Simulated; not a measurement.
# Bi_Al (0) in a 80-atom cell of Al2O3 (R-3c)

How does the lattice of Al2O3 (R-3c) respond to Bi_Al at charge 0, and which states lie at the filling edge? The model is a cell of 80 host atoms with 1 Al taken out and 1 Bi put in.

Method: plane-wave PAW DFT, PBEsol; relaxation and single points of a defect supercell.

### 1. The structure

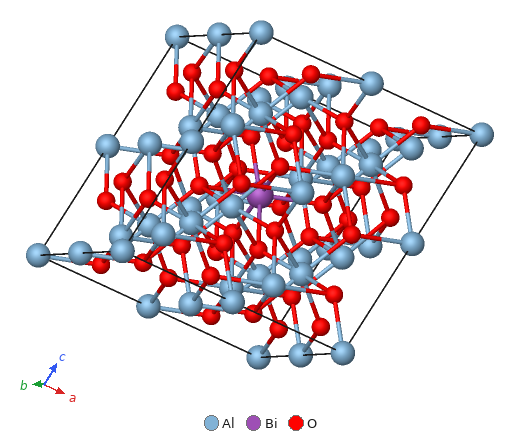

Start, viewed from a free direction; aluminium light blue, bismuth purple, oxygen red. Bonds to atoms that aren't drawn are left out. Some periodic images of atoms are drawn too.

The cell holds 80 atoms: 31 Al, 1 Bi and 48 O. Its edges and angles: a = 10.278 Å, b = 10.278 Å, c = 10.278 Å, α = 55.3°, β = 55.3°, γ = 55.3°. It derives from Al2O3 (space group R-3c). Nearest the centre at fractional (0.426, 0.426, 0.426): Bi2 at 0.00 Å, O49 at 1.86 Å, O20 at 1.86 Å, O26 at 1.86 Å, O47 at 1.97 Å, O25 at 1.97 Å, O18 at 1.97 Å, Al1 at 2.66 Å.

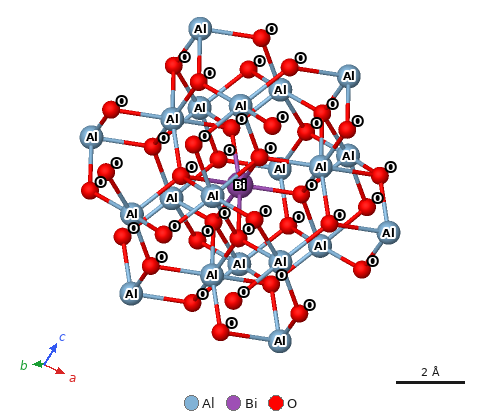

The atoms within 5 Å of the centre.

Screening for the image-charge correction: ε∞ = (3.29, 3.29, 3.26), ε0 = (9.66, 9.66, 11.75), from a response run on this crystal (DFPT, PBEsol) at that run's own cell.

The cell's shortest repeat is 9.5 Å.

### 2. Relaxation, PBEsol

Random displacements of about 0.05 Å break the site symmetry at the start, so that the relaxation can reach a distorted minimum if there is one. Forces are taken at one point at (¼, ¼, ¼).

Contents of q0.relax/input.yaml:

```yaml
crystal:
  lattice:
    - [4.77330533, 2.75586912, 8.67524507]
    - [-4.77330533, 2.75586912, 8.67524507]
    - [0.0, -5.51173823, 8.67524507]
  atoms:
    - { symbol: Al, position: [0.3239766, 0.3239766, 0.3239766] }
    - { symbol: Bi, position: [0.4260234, 0.4260234, 0.4260234] }
    - { symbol: Al, position: [0.0739766, 0.0739766, 0.0739766] }
    - { symbol: Al, position: [0.1760234, 0.1760234, 0.1760234] }
    - { symbol: O, position: [0.22208415, 0.02791585, 0.375] }
    - { symbol: O, position: [0.47208415, 0.125, 0.27791585] }
    - { symbol: O, position: [0.02791585, 0.375, 0.22208415] }
    - { symbol: O, position: [0.375, 0.22208415, 0.02791585] }
    - { symbol: O, position: [0.125, 0.27791585, 0.47208415] }
    - { symbol: O, position: [0.27791585, 0.47208415, 0.125] }
    - { symbol: Al, position: [0.3239766, 0.3239766, 0.8239766] }
    - { symbol: Al, position: [0.4260234, 0.4260234, 0.9260234] }
    - { symbol: Al, position: [0.0739766, 0.0739766, 0.5739766] }
    - { symbol: Al, position: [0.1760234, 0.1760234, 0.6760234] }
    - { symbol: O, position: [0.22208415, 0.02791585, 0.875] }
    - { symbol: O, position: [0.47208415, 0.125, 0.77791585] }
    - { symbol: O, position: [0.02791585, 0.375, 0.72208415] }
    - { symbol: O, position: [0.375, 0.22208415, 0.52791585] }
    - { symbol: O, position: [0.125, 0.27791585, 0.97208415] }
    - { symbol: O, position: [0.27791585, 0.47208415, 0.625] }
    - { symbol: Al, position: [0.3239766, 0.8239766, 0.3239766] }
    - { symbol: Al, position: [0.4260234, 0.9260234, 0.4260234] }
    - { symbol: Al, position: [0.0739766, 0.5739766, 0.0739766] }
    - { symbol: Al, position: [0.1760234, 0.6760234, 0.1760234] }
    - { symbol: O, position: [0.22208415, 0.52791585, 0.375] }
    - { symbol: O, position: [0.47208415, 0.625, 0.27791585] }
    - { symbol: O, position: [0.02791585, 0.875, 0.22208415] }
    - { symbol: O, position: [0.375, 0.72208415, 0.02791585] }
    - { symbol: O, position: [0.125, 0.77791585, 0.47208415] }
    - { symbol: O, position: [0.27791585, 0.97208415, 0.125] }
    - { symbol: Al, position: [0.3239766, 0.8239766, 0.8239766] }
    - { symbol: Al, position: [0.4260234, 0.9260234, 0.9260234] }
    - { symbol: Al, position: [0.0739766, 0.5739766, 0.5739766] }
    - { symbol: Al, position: [0.1760234, 0.6760234, 0.6760234] }
    - { symbol: O, position: [0.22208415, 0.52791585, 0.875] }
    - { symbol: O, position: [0.47208415, 0.625, 0.77791585] }
    - { symbol: O, position: [0.02791585, 0.875, 0.72208415] }
    - { symbol: O, position: [0.375, 0.72208415, 0.52791585] }
    - { symbol: O, position: [0.125, 0.77791585, 0.97208415] }
    - { symbol: O, position: [0.27791585, 0.97208415, 0.625] }
    - { symbol: Al, position: [0.8239766, 0.3239766, 0.3239766] }
    - { symbol: Al, position: [0.9260234, 0.4260234, 0.4260234] }
    - { symbol: Al, position: [0.5739766, 0.0739766, 0.0739766] }
    - { symbol: Al, position: [0.6760234, 0.1760234, 0.1760234] }
    - { symbol: O, position: [0.72208415, 0.02791585, 0.375] }
    - { symbol: O, position: [0.97208415, 0.125, 0.27791585] }
    - { symbol: O, position: [0.52791585, 0.375, 0.22208415] }
    - { symbol: O, position: [0.875, 0.22208415, 0.02791585] }
    - { symbol: O, position: [0.625, 0.27791585, 0.47208415] }
    - { symbol: O, position: [0.77791585, 0.47208415, 0.125] }
    - { symbol: Al, position: [0.8239766, 0.3239766, 0.8239766] }
    - { symbol: Al, position: [0.9260234, 0.4260234, 0.9260234] }
    - { symbol: Al, position: [0.5739766, 0.0739766, 0.5739766] }
    - { symbol: Al, position: [0.6760234, 0.1760234, 0.6760234] }
    - { symbol: O, position: [0.72208415, 0.02791585, 0.875] }
    - { symbol: O, position: [0.97208415, 0.125, 0.77791585] }
    - { symbol: O, position: [0.52791585, 0.375, 0.72208415] }
    - { symbol: O, position: [0.875, 0.22208415, 0.52791585] }
    - { symbol: O, position: [0.625, 0.27791585, 0.97208415] }
    - { symbol: O, position: [0.77791585, 0.47208415, 0.625] }
    - { symbol: Al, position: [0.8239766, 0.8239766, 0.3239766] }
    - { symbol: Al, position: [0.9260234, 0.9260234, 0.4260234] }
    - { symbol: Al, position: [0.5739766, 0.5739766, 0.0739766] }
    - { symbol: Al, position: [0.6760234, 0.6760234, 0.1760234] }
    - { symbol: O, position: [0.72208415, 0.52791585, 0.375] }
    - { symbol: O, position: [0.97208415, 0.625, 0.27791585] }
    - { symbol: O, position: [0.52791585, 0.875, 0.22208415] }
    - { symbol: O, position: [0.875, 0.72208415, 0.02791585] }
    - { symbol: O, position: [0.625, 0.77791585, 0.47208415] }
    - { symbol: O, position: [0.77791585, 0.97208415, 0.125] }
    - { symbol: Al, position: [0.8239766, 0.8239766, 0.8239766] }
    - { symbol: Al, position: [0.9260234, 0.9260234, 0.9260234] }
    - { symbol: Al, position: [0.5739766, 0.5739766, 0.5739766] }
    - { symbol: Al, position: [0.6760234, 0.6760234, 0.6760234] }
    - { symbol: O, position: [0.72208415, 0.52791585, 0.875] }
    - { symbol: O, position: [0.97208415, 0.625, 0.77791585] }
    - { symbol: O, position: [0.52791585, 0.875, 0.72208415] }
    - { symbol: O, position: [0.875, 0.72208415, 0.52791585] }
    - { symbol: O, position: [0.625, 0.77791585, 0.97208415] }
    - { symbol: O, position: [0.77791585, 0.97208415, 0.625] }
  host:
    repeats: [2, 2, 2]
    atoms:
      - { symbol: Al, position: [0.6479532, 0.6479532, 0.6479532] }
      - { symbol: Al, position: [0.8520468, 0.8520468, 0.8520468] }
      # ... 8 more atoms of the perfect host
basis:
  ecutwfc: 420
  xc_grid: 2
hamiltonian:
  xc: pbesol
  pseudopotentials: { kind: paw, paw: { folder: soft_1 }, xc_functional: pbe }
kpoints:
  mp_grid: { grid: [1, 1, 1], shift: [0.25, 0.25, 0.25] }
scf:
  occupations: { method: fixed }
  max_iter: 100
output:
  forces: true
  charged_corrections:
    epsilon: [3.29, 3.29, 3.26]
    static_epsilon: [9.66, 9.66, 11.75]
    defect_position: [0.426023, 0.426023, 0.426023]
relax:
  f_tol: 0.02
  max_steps: 80
  random_displacement: { amplitude: 0.05, seed: 4570 }
checkpoint:
  write: "../q0.relax.run"
  compress: false
  write_wavefunctions: true
  write_every: 100000
```

Run with:

```sh
> dft run input.yaml --threads 4 --pin off --max-ram 7536MiB --backend cpu --events-out ev --progress --plain --runs-dir out
```

Numbers of over 12 decimals in the logs are rounded to 6 here.

Log:

```text
[... repeated set-up lines and file paths are left out, and long positions are rounded to six places ...]
Engine: dft, x86_64-unknown-linux-gnu
Pseudopotentials: kind: paw
Pseudopotential: Al, paw, valence charge 3, recommended cutoff 420 eV (normal), soft_1/Al.paw
Pseudopotential: Bi, paw, valence charge 15, recommended cutoff 420 eV (normal), soft_1/Bi.paw
Pseudopotential: O, paw, valence charge 6, recommended cutoff 420 eV (normal), soft_1/O.paw
Functional definition: PBEsol
  exchange = pbesol_x
  correlation = pbesol_c
Crystal: 80 atoms, lattice volume = 684.717 Å³
Basis set: ecut = 420 eV, 13355 PW (Γ), exchange–correlation on 144×144×144 points (8 copies of the dense FFT grid, shifted against one another)
Bands: 278, of which v1, the nominal top of the filled ones, is band 198 counted from 1 (197 counted from 0)
Symmetry: 1 space group operations
k-points: 1
Non-local potential: Al, projectors of the file, l = 0: 2, l = 1: 2, l = 2: 1
Non-local potential: Bi, projectors of the file, l = 0: 2, l = 1: 2, l = 2: 2, l = 3: 1
Non-local potential: O, projectors of the file, l = 0: 2, l = 1: 2, l = 2: 1
PAW form: soft (Blöchl's): semilocal exchange-correlation on the pseudo side does not see the compensation charge
PAW frozen core: Al, regenerated for the run's functional, and the local potential with it (the file was generated under x = pbe(κ = 0.804, μ = 0.219515), c = pbe(β = 0.066725))
PAW frozen core: Bi, regenerated for the run's functional, and the local potential with it (the file was generated under x = pbe(κ = 0.804, μ = 0.219515), c = pbe(β = 0.066725))
PAW frozen core: O, regenerated for the run's functional, and the local potential with it (the file was generated under x = pbe(κ = 0.804, μ = 0.219515), c = pbe(β = 0.066725))
PAW one-centre angular grid: Al, 110 points (default); XC on 64 Gauss nodes
PAW one-centre angular grid: Bi, 590 points (default); XC on 64 Gauss nodes
PAW one-centre angular grid: O, 110 points (default); XC on 64 Gauss nodes
Initial density: superposition of atomic densities (chi_scale 0.1, normalization cell, long waves kept (reshape's long-wave potential 0.34 eV rms))
Initial wavefunctions: pseudopotential atomic-orbital guess
Functional: x = pbesol(κ = 0.804, μ = 0.123457), c = pbesol(β = 0.046)
SCF iter   1: F=—  HF=-55558.696479 eV  |F-HF|=—  |Δ(HF+E_count)|=         —  Δρ=1.20e-1  dr2=9.61e1  ethr=3.10e-3  ⟨swp⟩=5.0  Hψ=906  notcnv=0  defer=75
preconditioner: auto → Resta (q_TF=auto, 2.490 Å⁻¹)  ε∞=3.3  [insulator: Δε(μ)=3.024 eV  Ē_g=18.558 eV  n_scr=174 (ndim 8)  ℏωp=28.1 eV  f_vac=0.000  ε∞_Penn≈3.3]
SCF iter   2: F=—  HF=-55532.592218 eV  |F-HF|=—  |Δ(HF+E_count)|=    2.61e1  Δρ=4.13e-2  dr2=6.46e0  ethr=3.10e-3  ⟨swp⟩=3.0  Hψ=494  notcnv=0  defer=78
SCF iter   3: F=—  HF=-55531.095830 eV  |F-HF|=—  |Δ(HF+E_count)|=    1.50e0  Δρ=1.99e-2  dr2=1.58e0  ethr=1.63e-3  ⟨swp⟩=2.0  Hψ=289  notcnv=0  defer=78
SCF iter   4: F=—  HF=-55530.805406 eV  |F-HF|=—  |Δ(HF+E_count)|=   2.90e-1  Δρ=3.14e-3  dr2=6.37e-2  ethr=3.99e-4  ⟨swp⟩=3.0  Hψ=393  notcnv=0  defer=78
SCF iter   5: F=—  HF=-55530.800667 eV  |F-HF|=—  |Δ(HF+E_count)|=   4.74e-3  Δρ=1.32e-3  dr2=1.09e-2  ethr=1.61e-5  ⟨swp⟩=3.0  Hψ=405  notcnv=0  defer=78
SCF iter   6: F=—  HF=-55530.800681 eV  |F-HF|=—  |Δ(HF+E_count)|=   1.49e-5  Δρ=4.03e-4  dr2=8.01e-4  ethr=2.76e-6  ⟨swp⟩=2.0  Hψ=433  notcnv=0  defer=78
SCF iter   7: F=—  HF=-55530.801711 eV  |F-HF|=—  |Δ(HF+E_count)|=   1.03e-3  Δρ=1.50e-4  dr2=1.28e-4  ethr=2.02e-7  ⟨swp⟩=2.0  Hψ=349  notcnv=0  defer=78
SCF iter   8: F=—  HF=-55530.801742 eV  |F-HF|=—  |Δ(HF+E_count)|=   3.10e-5  Δρ=5.49e-5  dr2=1.93e-5  ethr=3.23e-8  ⟨swp⟩=2.0  Hψ=400  notcnv=0  defer=78
SCF iter   9: F=-55530.801743 eV  HF=-55530.801742 eV  |F-HF|=6.03e-8  |Δ(HF+E_count)|=   9.10e-7  Δρ=1.10e-5  dr2=8.64e-7  ethr=2.53e-9  ⟨swp⟩=5.0  Hψ=824  notcnv=0
SCF 1 converged in 9 iterations: F = -55530.801743 eV  dr2 = 8.64e-7
  greatest PAW one-centre occupation: 0.998 electrons in one spin orbital (limit 2), on the Bi atom at site 1 (counted from 0), in its partial waves of l = 2
relax step   1: F+E_penalty+E_count = -55530.80174256 eV  Δ(F+E_penalty+E_count) = +0.000e0 eV  max|allowed force component| = 1.121e1 eV/Å  Δτ_max = 0.0000 Å  (9 SCF iters, dr2 threshold 1.00e-5 eV, accepted)
[... the SCF cycles and remarks between the steps are left out from here to the last step ...]
relax step   2: F+E_penalty+E_count = -55539.00680729 eV  Δ(F+E_penalty+E_count) = -8.205e0 eV  max|allowed force component| = 4.900e0 eV/Å  Δτ_max = 0.1980 Å  (6 SCF iters, dr2 threshold 1.00e-4 eV, accepted)
relax step   3: F+E_penalty+E_count = -55542.15825938 eV  Δ(F+E_penalty+E_count) = -3.151e0 eV  max|allowed force component| = 1.286e0 eV/Å  Δτ_max = 0.2000 Å  (6 SCF iters, dr2 threshold 1.00e-4 eV, accepted)
relax step   4: F+E_penalty+E_count = -55542.51873057 eV  Δ(F+E_penalty+E_count) = -3.605e-1 eV  max|allowed force component| = 1.061e-1 eV/Å  Δτ_max = 0.1249 Å  (6 SCF iters, dr2 threshold 1.00e-4 eV, accepted)
relax step   5: F+E_penalty+E_count = -55542.52472025 eV  Δ(F+E_penalty+E_count) = -5.990e-3 eV  max|allowed force component| = 2.662e-2 eV/Å  Δτ_max = 0.0127 Å  (6 SCF iters, dr2 threshold 7.04e-7 eV, accepted)
SCF iter   1: F=—  HF=-55542.524596 eV  |F-HF|=—  |Δ(HF+E_count)|=         —  Δρ=1.39e-4  dr2=1.88e-4  ethr=5.02e-7  ⟨swp⟩=4.0  Hψ=543  notcnv=0  defer=78
SCF iter   2: F=—  HF=-55542.524556 eV  |F-HF|=—  |Δ(HF+E_count)|=   4.04e-5  Δρ=7.04e-5  dr2=4.73e-5  ethr=4.74e-8  ⟨swp⟩=2.0  Hψ=482  notcnv=0  defer=75
SCF iter   3: F=—  HF=-55542.525013 eV  |F-HF|=—  |Δ(HF+E_count)|=   4.57e-4  Δρ=2.73e-5  dr2=4.24e-6  ethr=1.19e-8  ⟨swp⟩=2.0  Hψ=397  notcnv=0  defer=75
SCF iter   4: F=—  HF=-55542.525012 eV  |F-HF|=—  |Δ(HF+E_count)|=   9.39e-7  Δρ=8.83e-6  dr2=4.60e-7  ethr=1.07e-9  ⟨swp⟩=2.0  Hψ=378  notcnv=0  defer=75
SCF iter   5: F=-55542.525012 eV  HF=-55542.525012 eV  |F-HF|=1.65e-8  |Δ(HF+E_count)|=   9.24e-8  Δρ=2.18e-6  dr2=3.40e-8  ethr=2.53e-11  ⟨swp⟩=4.0  Hψ=790  notcnv=0
SCF 6 converged in 5 iterations: F = -55542.525012 eV  dr2 = 3.40e-8
relax step   6: F+E_penalty+E_count = -55542.52501217 eV  Δ(F+E_penalty+E_count) = -2.919e-4 eV  max|allowed force component| = 5.013e-3 eV/Å  Δτ_max = 0.0018 Å  (5 SCF iters, accepted)
NSCF: frozen V_eff on 1 k-points
the band table was solved once a step of the walk had ended and its energy, with any forces and stress, was formed, with the checks that follow a solve (1415 applications of the Hamiltonian). They found nothing against the state; [...]
SCF converged after 5 iterations
Free energy (F): -55542.525012 eV
Harris-Foulkes:  -55542.525012 eV  (|F-HF|=1.65e-8)
Internal energy: -55542.525012 eV  (E = F + TS)
E sigma→0 (E₀):  -55542.525012 eV
Fermi energy:    9.730641 eV
--- Per-component energies (eV) ---
  E_band       = 495.911080
  E_kinetic    = 9347.675005
  E_local      = -16869.319936  (includes V_loc(G=0)·N_el)
  E_nonlocal   = 3237.067511
  E_hartree    = 6412.958360
  E_xc         = -4803.170465
  E_vxc        = -5528.611548  (∫ρ·V_xc dr)
  E_paw        = -32232.153148  (= ΣΔE_a)
  E_vpaw       = -2516.853229  (= ΣTr[D̂ρ^β])
  E_aug_tail   = 0.038284  (compensation charges beyond the density's cutoff)
  E_ewald      = -20637.997549
  E_core_change = 2.376925  (= ΣΔE_core)
  E_smearing   = -0.000000  (= −TS)
  E_closure    = -0.000000  (closes the sum)
  Σ components = -55542.525012   (vs F -55542.525012, Δ=0.00e0)
--- Forces (eV/Å), atoms counted from 1 ---
  atom   1  Al    -0.00033109     0.00023823     0.00047126
  atom   2  Bi     0.00004526     0.00057100     0.00501354
  [... 15 atoms left out ...]
  atom  18  O      0.00040127    -0.00153368    -0.00364266
  [... 1 atom left out ...]
  atom  20  O      0.00045020     0.00070447     0.00074942
  [... 4 atoms left out ...]
  atom  25  O     -0.00140142     0.00023397    -0.00341409
  atom  26  O     -0.00003179    -0.00085111     0.00105222
  [... 20 atoms left out ...]
  atom  47  O      0.00056240     0.00090836    -0.00316681
  [... 1 atom left out ...]
  atom  49  O     -0.00023897     0.00137734     0.00128981
  [... 3 atoms left out ...]
  atom  53  Al     0.00305997    -0.00066419     0.00281827
  [... 9 atoms left out ...]
  atom  63  Al    -0.00062039     0.00277488     0.00317151
  [... 17 atoms left out ...]
  max |Σ_I F_I| component: 2.04e-5 eV/Å
--- Band table (eV) ---
  k-point 0: bands = ["-12.6482", "-12.6481", "-12.5267", "-12.3751", [... 270 left out ...] "20.9530", "20.9561", "20.9749", "21.1286"]
--- Relaxed structure (6 steps of the walk, 6 accepted, 0 SCFs on fresh bases) ---
  F+E_penalty+E_count = -55542.52501217 eV   max|allowed force component| = 5.013e-3 eV/Å
  atoms:
    - { symbol: Al, position: [0.325958, 0.325387, 0.325824] }
    - { symbol: Bi, position: [0.440600, 0.440042, 0.440486] }
    [... 15 atoms left out ...]
    - { symbol: O, position: [0.380173, 0.206891, 0.529452] }
    [... 1 atom left out ...]
    - { symbol: O, position: [0.235564, 0.470832, 0.670432] }
    [... 4 atoms left out ...]
    - { symbol: O, position: [0.207456, 0.529013, 0.380040] }
    - { symbol: O, position: [0.471407, 0.669987, 0.235432] }
    [... 20 atoms left out ...]
    - { symbol: O, position: [0.529582, 0.379599, 0.207328] }
    [... 1 atom left out ...]
    - { symbol: O, position: [0.670541, 0.234992, 0.471298] }
    [... 3 atoms left out ...]
    - { symbol: Al, position: [0.581108, 0.062272, 0.574995] }
    [... 9 atoms left out ...]
    - { symbol: Al, position: [0.575117, 0.580538, 0.062715] }
    [... 17 atoms left out ...]
```

The job ended after 60 s (4 threads of Intel Xeon Platinum 8259CL at 2.50GHz (Skylake/Cascade Lake), shared host; peak memory 1.5 GiB; 3.5 min of CPU time).

Step by step:

| step | energy less that of the first step (eV) | largest force component (eV/Å) |
| --- | --- | --- |
| 1 | 0.0000 | 11.2147 |
| 2 | -8.2051 | 4.8999 |
| 3 | -11.3565 | 1.2859 |
| 4 | -11.7170 | 0.1061 |
| 5 | -11.7230 | 0.0266 |
| 6 | -11.7233 | 0.0050 |

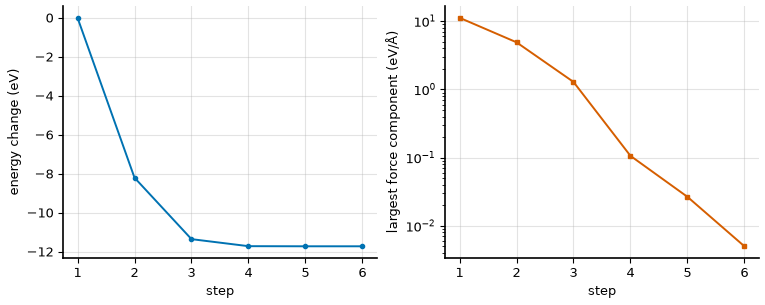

Energy and largest force along the relaxation.

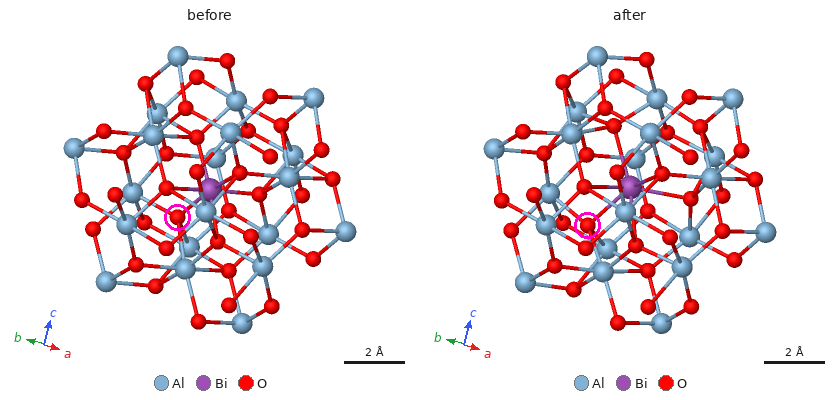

Before and after: the atoms that start within 5 Å of the centre. O26, which moves most, is ringed if it is among them.

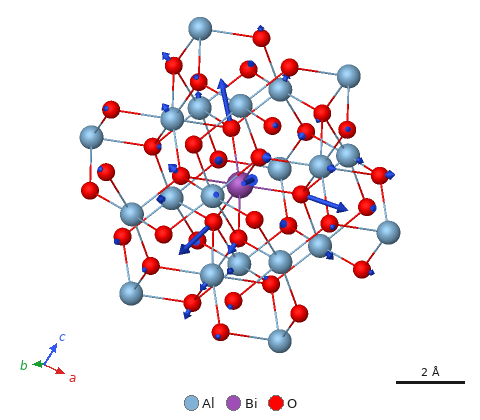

Displacements in the relaxation from the typed sites near the centre, exaggerated, the mean shift taken out; the longest in the cell stands for 0.42 Å.

The atoms that moved most (Å, from the sites as typed, ahead of the random displacement, the mean shift of all atoms taken out):

```csv
atom,dx,dy,dz,length
O26,-0.221,0.357,0.015,0.420
O20,-0.199,-0.370,0.015,0.420
O49,0.420,0.012,0.015,0.420
Bi2,0.000,0.000,0.373,0.373
O47,-0.017,0.099,-0.075,0.125
O25,-0.078,-0.064,-0.075,0.125
O18,0.094,-0.035,-0.075,0.125
O80,0.094,-0.040,-0.024,0.105
```

The largest force component ends at 0.0050 eV/Å, within the tolerance of 0.02 eV/Å. The energy fell by 11.72 eV, counted from the randomly displaced start.

Neighbours of Bi2 at the end:

```
atom  distance (Å)
 O20         2.134
 O49         2.134
 O26         2.134
 O18         2.349
 O25         2.349
 O47         2.349
Al33         2.977
Al53         2.977
Al63         2.977
 Al1         2.984
 O38         3.036
 O65         3.036
 O57         3.036
```

(Part 1 of 2 ends here.)

[Logs are printed without paths, hosts, clocks, repeated set-up lines and the standing remarks that a program may print on its own settings, such as how far it seeks lower states.]

[Hosts, paths, dates, database ids (printed as entryN), source tags and the programs' standing remarks are cut or masked in the printed files.]

[A defect's name tells the site on which it was built; relaxed atoms can leave that site.]

[For some hosts the program warned that the k-mesh of the response run may be too coarse for force constants and the static dielectric constant; such warnings are not shown here.]
